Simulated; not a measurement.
## Au: 5 runs along one coordinate

System: Au (P6₃/mmc, 2 atoms in the cell).
Method: Kohn-Sham DFT of a periodic cell, PBEsol, all-electron LAPW, scalar-relativistic, no spin polarisation.

The 5 runs differ only in the geometry, by a strain of the cell at fixed fractional positions. Against run 3, the strain is εxy = η. The structure derives from an entry of the Crystallography Open Database.

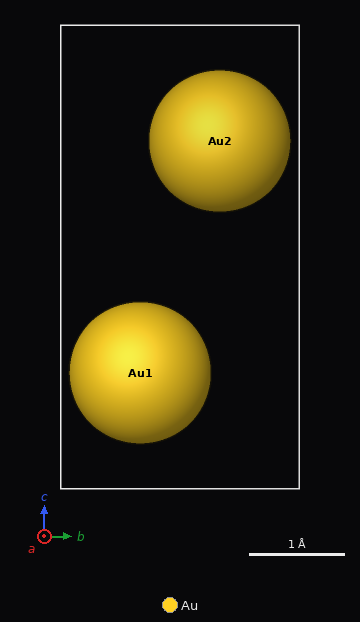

Figure 1. The structure of run 3 (spheres-only view of the cell of the calculation, along the a axis; atoms are numbered from 1 in the order of the input).

## Input of run 3
```yaml
crystal:
  lattice:
    - [2.9, 0.0, 0.0]
    - [-1.45, 2.511473671, 0.0]
    - [0.0, 0.0, 4.88]
  atoms:
    - { symbol: Au, position: [0.6666666667, 0.3333333333, 0.25] }
    - { symbol: Au, position: [0.3333333333, 0.6666666667, 0.75] }
kpoints:
  mp_grid: { grid: [11, 11, 6] }
scf:
  occupations: { method: fermi_dirac, width: 0.05 }
hamiltonian:
  xc: pbesol
  pseudopotentials: { kind: all_electron, lapw: { basis_error: 0.001 } }
output:
  forces: true
  stress: true
  eigenvalues: true
```

Command:
```bash
dft run input.yaml --threads 1 --pin off --max-ram 3072MiB --backend cpu --events-out ev --progress --plain --runs-dir out
```

Lattice vectors (Å) and fractional positions of run 3:
```
   2.900000    0.000000    0.000000
  -1.450000    2.511474    0.000000
   0.000000    0.000000    4.880000
Au  0.666667  0.333333  0.250000
Au  0.333333  0.666667  0.750000
```

Run 2 differs from it as follows:
```diff
-    - [2.9, 0.0, 0.0]
-    - [-1.45, 2.511473671, 0.0]
+    - [2.9, -0.029, 0.0]
+    - [-1.4751147367, 2.525973671, 0.0]
```

## Results, with one run withheld

| run | strain parameter η (%) | free energy per atom, from the lowest run given (meV) | pressure (GPa) |
| --- | --- | --- | --- |
| 1 | −2.0000 | 2.94 | −6.26 |
| 2 | −1.0000 | ? | ? |
| 3 | 0.0000 | 0.00 | −6.46 |
| 4 | 1.0000 | 0.74 | −6.41 |
| 5 | 2.0000 | 2.94 | −6.26 |

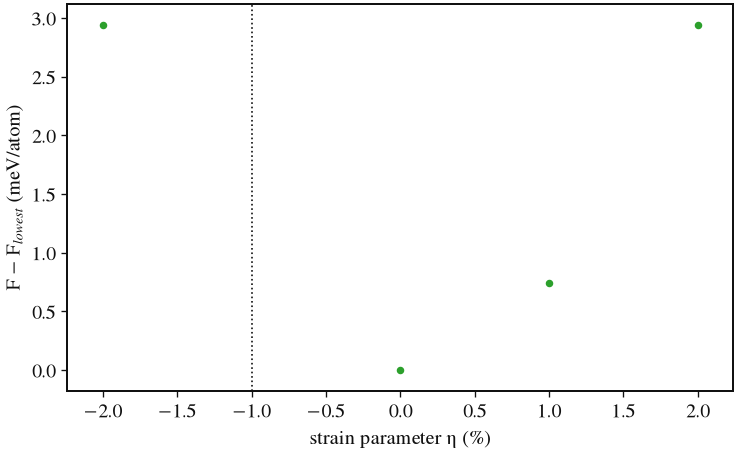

Figure 2. Free energy per atom of the runs given; the dotted line marks run 2.

Estimate the energy of run 2 from the others.

A quadratic polynomial in the coordinate, fitted to the 4 runs given, misses them by under 0.01 meV per atom. With x = η − 0.2500, it reads F = 0.048182 + 0.36764 x + 0.73455 x² (meV per atom). At run 2 it gives 0.74 meV per atom, and the run itself gives 0.74. The fit has its minimum at η = −0.0002 %.

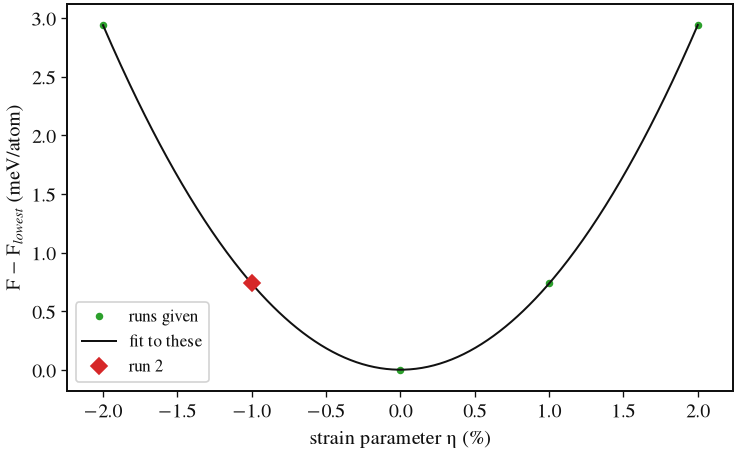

Figure 3. The fit and the withheld run.

## Output, shortened to warnings, some set-up lines, iterations and results (run 2)
```
Basis set: ecut = 249.92720055732795 eV, 313 PW (Γ), FFT grids on a1+a2, −a1, a3, exchange–correlation at level 2
Symmetry: 4 space group operations
k-points: 244 of 726
Initial density: superposition of atomic densities (chi_scale 0.1, normalization cell)
[...]
SCF iter   1: F=—  HF=-1034165.920511 eV  |F-HF|=—  |Δ(HF+E_count)|=         —  Δρ=2.65e-2  dr2=1.54e-1  ethr=1.79e-4  ⟨swp⟩=3.0  Hψ=77766  notcnv=0
SCF iter   2: F=—  HF=-1034166.029941 eV  |F-HF|=—  |Δ(HF+E_count)|=   1.09e-1  Δρ=6.40e-3  dr2=8.01e-3  ethr=9.31e-6  ⟨swp⟩=2.0  Hψ=66362  notcnv=0
SCF iter   3: F=—  HF=-1034165.322430 eV  |F-HF|=—  |Δ(HF+E_count)|=   7.08e-1  Δρ=3.72e-3  dr2=2.91e-3  ethr=9.31e-6  ⟨swp⟩=3.0  Hψ=41517  notcnv=0
SCF iter   4: F=—  HF=-1034165.316719 eV  |F-HF|=—  |Δ(HF+E_count)|=   5.71e-3  Δρ=1.47e-3  dr2=4.68e-4  ethr=3.39e-6  ⟨swp⟩=2.0  Hψ=36633  notcnv=0
SCF iter   5: F=—  HF=-1034165.316510 eV  |F-HF|=—  |Δ(HF+E_count)|=   2.08e-4  Δρ=3.28e-4  dr2=2.41e-5  ethr=5.45e-7  ⟨swp⟩=2.0  Hψ=36633  notcnv=0
SCF iter   6: F=-1034165.316531 eV  HF=-1034165.316531 eV  |F-HF|=8.82e-8  |Δ(HF+E_count)|=   2.04e-5  Δρ=1.97e-5  dr2=7.97e-8  ethr=2.81e-8  ⟨swp⟩=2.1  Hψ=36665  notcnv=0
SCF 1 converged in 6 iterations: F = -1034165.316531 eV  dr2 = 7.97e-8
SCF converged after 6 iterations
Free energy (F): -1034165.316531 eV
Harris-Foulkes:  -1034165.316531 eV  (|F-HF|=8.82e-8)
Internal energy: -1034165.308203 eV  (E = F + TS)
E sigma→0 (E₀):  -1034165.312367 eV
Entropy (-TS):   -0.008328 eV (-4.164 meV/atom)
Fermi energy:    23.633593 eV
--- Per-component energies (eV) ---
  E_band       = -7797.932302
  E_kinetic    = 1178598.943981
  E_xc         = -19542.068864
  E_electrostatic = -2193222.183320  (all electrons and nuclei)
  E_smearing   = -0.008328  (= −TS)
  E_closure    = 0.000000  (closes the sum)
  E_atoms      = -1034157.510330  (free atoms, spherical and without spin; not in F)
  Σ components = -1034165.316531   (vs F -1034165.316531, Δ=0.00e0)
  Basis errors (estimates in eV, not in F): energy 2.2e-4 per atom: plane waves 2.1e-4 (1.1e-4 summed), levels above the bands 5.5e-167, relativity 3.3e-9, radial functions 1.0e-5, core shells 1.5e-8; eigenvalues (radial functions only) 6.0e-6; not estimated: angular momenta, meshes, grids; target …
--- Forces (eV/Å), atoms counted from 1 ---
  atom   1  Au    -0.00793878     0.00083509     0.00000000
  atom   2  Au     0.00793878    -0.00083509     0.00000000
  max |Σ_I F_I| component: 0.00e0 eV/Å
--- Stress (GPa, compression-positive) ---
       -6.273923       0.718773      -0.000000
        0.718773      -6.199669      -0.000000
       -0.000000      -0.000000      -6.753072
  P = ⅓ Tr σ = -6.4089 GPa (-64.089 kbar)
```

Notes: Spin–orbit coupling is left out, which matters for Au.

Cost: 5 timed runs behind this (PBEsol single point; inputs of 2 atoms) took 56 s to 3.5 min of wall time each (median 3.1 min), on one thread of Intel Xeon at 2.5 GHz (Skylake/Cascade Lake). The hosts were shared, and the program was a development build.
